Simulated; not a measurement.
# AgI: density of states around the gap, and what it means for S

AgI, hexagonal, space group P6₃mc (No. 186); a = 4.590 Å and c = 7.520 Å. The bands were computed in Quantum ESPRESSO with PBEsol and spin–orbit coupling on 12 × 12 × 6 k-points. The Boltzmann equation is solved for rigid bands with a constant relaxation time τ.

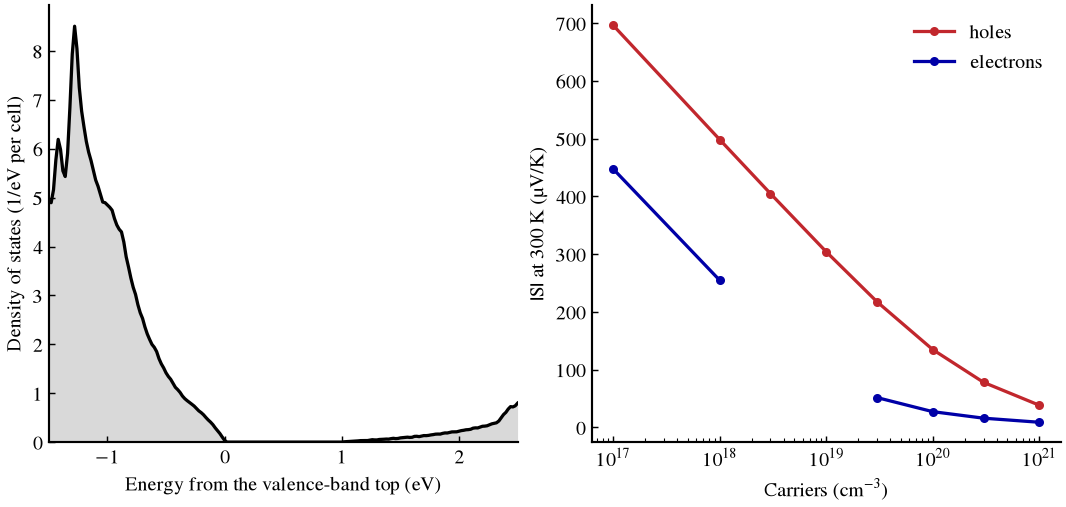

The computed gap is 1.00 eV; gaps from PBEsol are as a rule too small. Within 0.3 eV of the edges of the gap the cell has 0.14 states below and 0.0081 above, both spins counted. Where an edge holds more states, the same number of carriers leaves the Fermi level further out of the band, so |S| is larger for holes: 135 against 27 µV/K for electrons at 10²⁰ cm⁻³. Points that the mesh of k-points doesn't resolve are missing.

Wall times in the study that this comes from, which may hold more runs than are used here (Quantum ESPRESSO's pw.x, AgI, 4 atoms, cutoff 82 Ry), all on 4 MPI ranks of Intel Xeon 6975P-C (Granite Rapids), shared host:

| run | level | k-mesh | dense mesh | runs | wall time |
| --- | --- | --- | --- | --- | --- |
| SCF | PBEsol | 6×6×4 | – | 1 | 19 s |
| SCF | PBEsol | 9×9×4 | – | 1 | 37 s |
| states at fixed density | PBEsol | 18×18×8 | 18×18×8 | 1 | 84 s |
| bands at fixed density | PBEsol | – | – | 7 | 2.7 to 50 s each |
| relaxation of atoms | PBEsol | 6×6×4 | – | 6 | 97 s to 3 min each |
| SCF | PBEsol, spin-orbit | 9×9×4 | – | 1 | 2.1 min |
| states at fixed density | PBEsol, spin-orbit | 12×12×6 | 12×12×6 | 1 | 2.9 min |
| bands at fixed density | PBEsol, spin-orbit | – | – | 1 | 3.9 min |

Each time is that of one step. Some steps read the files of earlier runs, which need not all be listed here.

[This study's Quantum ESPRESSO runs used version 7.5.]
